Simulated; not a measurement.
# AlGaHF+ (doublet): inputs that go wrong

2 inputs are run for AlGaHF+ (doublet) as typed; the log has to tell whether the result can be used and what must change.

Method: the settings change from run to run; program: unnamed code, Gaussian basis.

18 further runs of the same task are left out: 7 that didn't finish, 11 set aside as unsound or not needed. Runs told in other sessions of the task aren't counted.

## Step 1: The geometry

The geometry is a PBE0/def2-TZVP stationary point (not a proven minimum) of the parent state, kept for this charge and spin. No spin-orbit coupling is included. The filled d shell of Ga may be among the frozen orbitals whatever the setting's name suggests.

4 atoms, charge 1, spin multiplicity 2.

Atoms are counted from 1 here; the program's logs count them from 0.

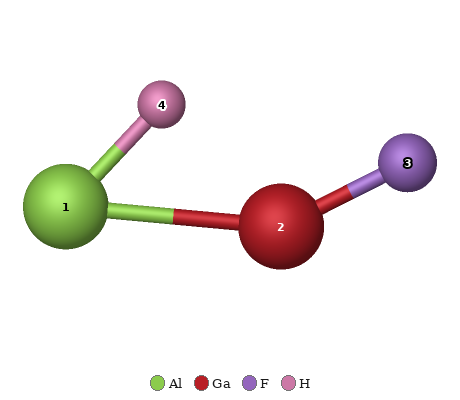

The geometry (aluminium green, gallium red, fluorine purple, hydrogen pink); atoms are numbered from 1 in the order of the file.

As a file:

```
Al    0.0013    0.1667    2.3076
Ga   -0.0009   -0.2203   -0.3668
F     0.0020    0.4984   -1.9865
H    -0.0127    1.3830    1.0450
```

## Step 2: Attempt 1

Contents of in.yaml:

```yaml
crystal:
  periodic: [false, false, false]
  atoms:
    - {symbol: Al, position_ang: [0.001288, 0.166682, 2.307639]}
    - {symbol: Ga, position_ang: [-0.000852, -0.220304, -0.366828]}
    - {symbol: F, position_ang: [0.001970, 0.498406, -1.986515]}
    - {symbol: H, position_ang: [-0.012687, 1.383044, 1.045013]}
basis:
  gaussian: {orbitals: def2-SVP}
total_charge: 1
magnetization: {spin_polarized: false, initial_magnetization: 1}
correlation: {active_space: {window: {electrons: 3, orbitals: 3}, states: [{multiplicity: 2, weights: [-1, 1]}]}}
```

Started as:

```
dft run in.yaml --threads 1 --pin off --events-out ev --progress --plain --max-ram 2393MiB
```

Log:

```text
Error: set 0 asks for 2 states and needs as many positive weights; it has [-1.0, 1.0]
```

Run time: 0.03 s. Hardware: 1 thread of Arm Neoverse V1, shared host.

**Diagnosis.** The run was refused. The list of states asked for (weights, spin or count) can't be met. Cure: mend what the message names.

## Step 3: Attempt 2

Contents of in.yaml:

```yaml
crystal:
  periodic: [false, false, false]
  atoms:
    - {symbol: Al, position_ang: [0.001288, 0.166682, 2.307639]}
    - {symbol: Ga, position_ang: [-0.000852, -0.220304, -0.366828]}
    - {symbol: F, position_ang: [0.001970, 0.498406, -1.986515]}
    - {symbol: H, position_ang: [-0.012687, 1.383044, 1.045013]}
basis:
  gaussian: {orbitals: 6-31G}
total_charge: 1
magnetization: {spin_polarized: false, initial_magnetization: 1}
correlation: {active_space: {window: {electrons: 3, orbitals: 3}, states: [{multiplicity: 2, irrep: T2g, weights: [1]}]}}
scf: {lower_state_search: off}
```

Same command.

Log:

```text
Functional definition: HF
  name "HF"
  cite "Fock, Z. Phys. 61, 126 (1930) doi:10.1007/BF01340294"
  parent pbe
  exchange = exact_x
  correlation = 0
these checks for a lower state are left out or cut short: stability, starts, cluster_reference, orbital_swaps, neighbouring_geometries, increment
924 factors; integrals over basis functions are off by at most 2.1e-7 eV
mean field evaluation 1: about -61611.2525 eV, gradient 6.6e1 eV
mean field evaluation 2: about -61611.2948 eV, gradient 6.6e1 eV
mean field evaluation 4: about -61619.7049 eV, gradient 2.0e1 eV
mean field evaluation 8: about -61621.1094 eV, gradient 1.4e0 eV
mean field evaluation 16: about -61621.1722 eV, gradient 2.1e-6 eV
mean field -61621.17217816 eV, -2264.5363092166 hartree, gradient 2.0e-6 eV, S^2 0.750000; 0 other end points of the search recorded, 0 dependent functions left out
reference -61621.17217816 eV, -2264.5363092166 hartree; 27, 26 occupied and 26, 27 virtual orbitals, 924 factors
Error: the irrep T2g is not accepted for these orbitals, which take A, or 1 to 1
```

Run time: 0.93 s. Hardware: 1 thread of Arm Neoverse V1, shared host.

Diagnosis: The run stopped with an error. The symmetry label isn't among those of the (sub)group in which the program labels its orbitals. To mend it, name an irrep that the log lists.

## Step 4: Summary

| attempt | level | ended | cause | time |
| --- | --- | --- | --- | --- |
| 1 | CASSCF(3,3)/def2-SVP | refused | the list of states asked for (weights, spin or count) can't be met | 0.03 s |
| 2 | CASSCF(3,3)/6-31G | stopped by an error | the symmetry label isn't among those of the (sub)group in which the program labels its orbitals | 0.93 s |

1 refused, 1 stopped by an error.
